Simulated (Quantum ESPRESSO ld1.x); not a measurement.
**The series with 20 electrons, Eu⁴³⁺ to Lr⁸³⁺**

What does a rising nuclear charge do to the levels of a fixed set of electrons? The series is run ion by ion, all in [Ar] 3d2.

Method: scalar-relativistic Kohn-Sham, LDA (Slater exchange, Perdew-Wang correlation), spin-polarised, spherical densities, point nucleus; open shells are filled with parallel spins first. Code: Quantum ESPRESSO ld1.x 7.5.

## 1. The system

* electrons: 20
* ions: Eu⁴³⁺, Er⁴⁸⁺, Ta⁵³⁺, Pt⁵⁸⁺, Bi⁶³⁺, Ra⁶⁸⁺, Np⁷³⁺, Cf⁷⁸⁺, Lr⁸³⁺
* configuration: [Ar] 3d2

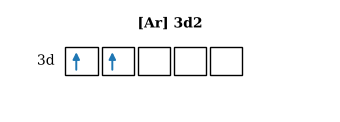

Occupation of the outer shells (arrows by Hund's rule).

## 2. Eu⁴³⁺

ld1.in reads:

```fortran
 &input
    atom='Eu',
    iswitch=1,
    rel=1,
    lsd=1,
    dft='PW',
    config='[Ar] 3d2 4s0 4p0',
    verbosity='high',
    prefix='ld1',
    max_out_wfc=37,
    file_charge='ld1.rho',
 /
```

## 3. Er⁴⁸⁺

Changes to ld1.in since step 2:

```diff
@@ -1,3 +1,3 @@
  &input
-    atom='Eu',
+    atom='Er',
     iswitch=1,
```

## 4. Ta⁵³⁺

Changes to ld1.in since step 3:

```diff
@@ -1,3 +1,3 @@
  &input
-    atom='Er',
+    atom='Ta',
     iswitch=1,
```

## 5. Pt⁵⁸⁺

Changes to ld1.in since step 4:

```diff
@@ -1,3 +1,3 @@
  &input
-    atom='Ta',
+    atom='Pt',
     iswitch=1,
```

## 6. Bi⁶³⁺

Changes to ld1.in since step 5:

```diff
@@ -1,3 +1,3 @@
  &input
-    atom='Pt',
+    atom='Bi',
     iswitch=1,
```

## 7. Ra⁶⁸⁺

Changes to ld1.in since step 6:

```diff
@@ -1,3 +1,3 @@
  &input
-    atom='Bi',
+    atom='Ra',
     iswitch=1,
```

## 8. Np⁷³⁺

Changes to ld1.in since step 7:

```diff
@@ -1,3 +1,3 @@
  &input
-    atom='Ra',
+    atom='Np',
     iswitch=1,
```

## 9. Cf⁷⁸⁺

Changes to ld1.in since step 8:

```diff
@@ -1,3 +1,3 @@
  &input
-    atom='Np',
+    atom='Cf',
     iswitch=1,
```

## 10. Lr⁸³⁺

Changes to ld1.in since step 9:

```diff
@@ -1,3 +1,3 @@
  &input
-    atom='Cf',
+    atom='Lr',
     iswitch=1,
```

**Question.** What will these runs give? Wanted: for each run, ion; E; ε(3d down, empty); ε(4s up, empty); ε(4s down, empty); ε(4p up, empty); ε(4p down, empty); <r>(4p down).

**Answer**, as computed:

```tsv
ion	E (hartree)	ε(3d down, empty) (eV)	ε(4s up, empty) (eV)	ε(4s down, empty) (eV)	ε(4p up, empty) (eV)	ε(4p down, empty) (eV)	<r>(4p down) (bohr)
Eu⁴³⁺	-9279.089	-3312.5	-1986.8	-1983.3	-1882.2	-1878.7	0.4492
Er⁴⁸⁺	-11006.657	-4069.5	-2452.2	-2448.3	-2319.5	-2315.6	0.4065
Ta⁵³⁺	-12908.935	-4904.7	-2972.9	-2968.5	-2804.8	-2800.5	0.3708
Pt⁵⁸⁺	-14996.283	-5818.9	-3552.1	-3547.2	-3339.1	-3334.3	0.3406
Bi⁶³⁺	-17281.201	-6812.5	-4193.5	-4188.2	-3923.5	-3918.3	0.3146
Ra⁶⁸⁺	-19778.956	-7886.4	-4901.8	-4895.9	-4559.3	-4553.7	0.2920
Np⁷³⁺	-22508.518	-9041.2	-5682.8	-5676.3	-5248.1	-5241.9	0.2721
Cf⁷⁸⁺	-25493.969	-10277.7	-6543.8	-6536.6	-5991.3	-5984.6	0.2544
Lr⁸³⁺	-28766.748	-11596.9	-7494.4	-7486.5	-6790.7	-6783.5	0.2387
```

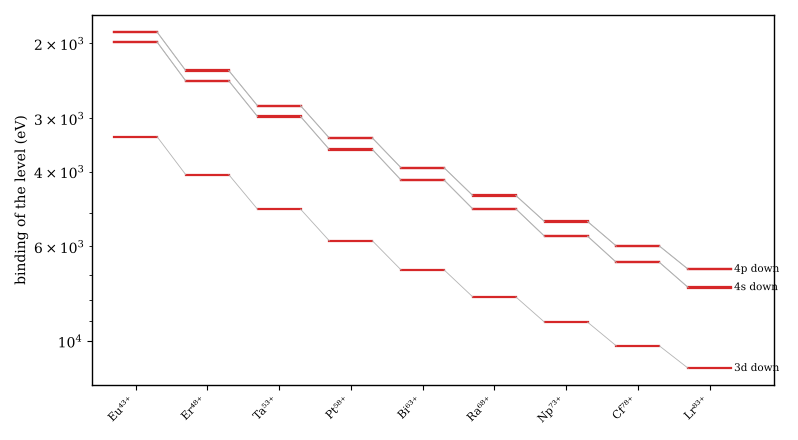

The outer levels along the series, on a logarithmic scale; empty levels red.

What this shows: Between Eu⁴³⁺ and Lr⁸³⁺, 4p down binds 3.61 times more strongly and its mean radius falls by a factor 1.88. The order of these tabulated levels, which need not hold every outer shell, does not change along the series. The configuration is held, so it need not be the ground state of every ion.

Cost: 9 timed runs behind this took 0.66 to 0.81 s of wall time each (median 0.68 s), on one thread (processor not recorded).
